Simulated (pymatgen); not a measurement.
# Two forms of KBiF₄ told apart by their powder lines

KBiF₄ is shown here in two structures: monoclinic Cm with a = 8.000 Å, b = 3.963 Å, c = 14.450 Å and β = 104.4°, and cubic Fd3̄m with a = 11.845 Å; both cells were computed by DFT. Both are simulations from the crystal structure: Cu Kα radiation (1.5418 Å), from 2° to 35°, kinematic theory, the atoms at rest. Lines under 1 % of the strongest are left out.

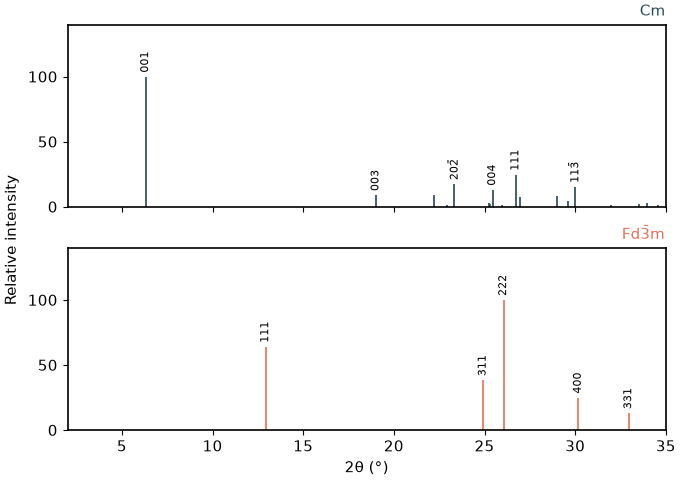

A line at 6.31° (100 %) points to Cm: Fd3̄m has none within 0.6° of it. A line at 12.95° (64 %) points to Fd3̄m: Cm has none within 0.6° of it. The Cm form takes 18.5 Å³ an atom, the Fd3̄m form 17.3 Å³. The simulation doesn't tell which of the two is stable.

What the underlying runs cost (pymatgen, X-ray powder pattern, KBiF4): 2 runs, 1.3 to 1.4 s each, on 1 thread of Intel Xeon 6975P-C (Granite Rapids), shared host.
